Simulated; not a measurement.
# Atomic motion in the optical modes of P

P, orthorhombic, space group Cmce (No. 64). The arrows show how the atoms move in two of the vibrations at the zone centre; half a period later all arrows turn round. Modes computed with LDA by linear response (a plane-wave cutoff of 420 eV and 16 × 16 × 12 k-points), at the computed lattice constants.

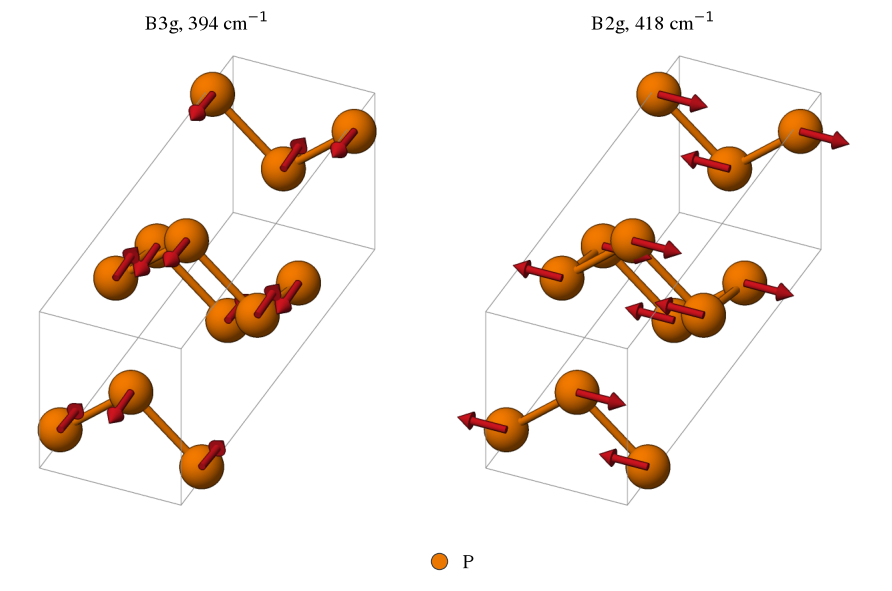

The B3g mode at 394 cm⁻¹. The B2g mode at 418 cm⁻¹.

Cost of the run (DFPT phonons, LDA, P, 4 atoms, k-mesh 16×16×12, cutoff 420 eV): 84 s of wall time on 4 threads of Arm Neoverse V1, shared host.
